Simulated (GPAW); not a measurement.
The F K edge of atom 1 in LiHF2 (R-3m), with 1 H at 1.14 Å and 3 Li at 1.99 Å (distorted tetrahedral, site symmetry 3m), was computed in 3 ways: excited-electron core hole (neutral cell), full core hole (charged cell) and no core hole. Program and functional: GPAW, LDA, Gaussian full width 0.9 eV up to 4 eV, rising linearly to 3.5 eV at 25 eV; cells of 4 and 28 atoms (the run without a hole in the smaller).

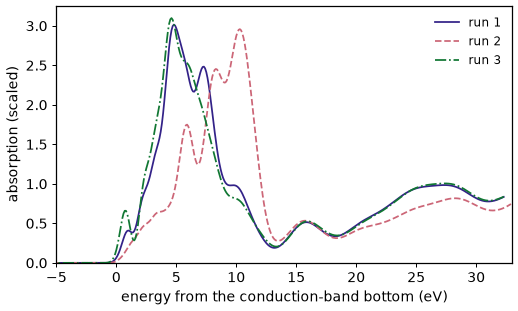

Each run is counted from its own lowest empty level or Fermi level and scaled to a mean of 1 over its first 20 eV.

Which run is which?

Run 1: excited-electron core hole (neutral cell) (area from −2 to 6 eV 8.7, main maxima 4.8 eV (3.02), 7.3 eV (2.48) and 15.9 eV (0.51)). Run 2: no core hole (area from −2 to 6 eV 3.8, main maxima 5.9 eV (1.75), 8.3 eV (2.45), 10.3 eV (2.96) and 15.7 eV (0.53)). Run 3: full core hole (charged cell) (area from −2 to 6 eV 9.6, main maxima 0.8 eV (0.66), 4.6 eV (3.10) and 15.9 eV (0.53)). With each curve scaled to its own mean, the area from −2 to 6 eV with the hole is 8.7 against 3.8, and the centre of weight from −1 to 20 eV moves by -1.7 eV, while the pattern of peaks shifts by -3.2 eV: the hole pulls the absorber's empty states down.

Wall times in the study that this comes from, which may hold more runs than are used here (GPAW, LDA, LiHF2, cutoff 500 eV), all on 4 MPI ranks of Arm Neoverse V2, shared host:

| run | atoms | k-mesh | spectrum's k-mesh | empty bands | core hole | wall time |
| --- | --- | --- | --- | --- | --- | --- |
| SCF | 4 | 10×10×10 | – | – | – | 11 s |
| core-level spectrum | 4 | 10×10×10 | 9×9×9 | 23 | – | 48 s |
| core-level spectrum | 28 | 3×3×3 | 4×4×4 | 138 | FCH | 6.9 min |
| core-level spectrum | 28 | 3×3×3 | 4×4×4 | 138 | XCH | 6.8 min |

[Hosts, paths, dates, database ids (printed as entryN), source tags and the programs' standing remarks are cut or masked in the printed files.]

[Lists of maxima count a maximum above −3 eV only where it reaches 4 % of the highest in the window and stands out from its surroundings by 2 % of it (1.5 % where it reaches 55 %); shoulders and weaker maxima are passed over, and of the rest the first, up to two pre-edge ones and the few strongest are named.]
